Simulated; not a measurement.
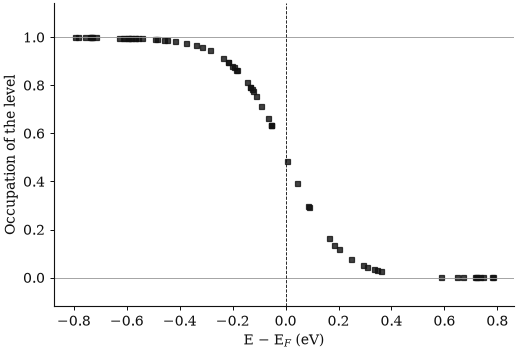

Occupations of the one-electron levels of the k mesh against their energy, from a run on Tc₃Sn, space group P-6m2 (No. 187), 4 atoms in the cell, with the program.

### Name the smearing function and its width.

Fermi-Dirac smearing with a width of 0.1 eV. The occupations stay between 0 and 1 and have long exponential tails; the slope at the Fermi level is 1/(4 × width).

Cost: the run behind this (4 atoms in its input) took 5.2 min of wall time on one thread of Arm Neoverse V1. The host was shared with other jobs. The program was a development build.
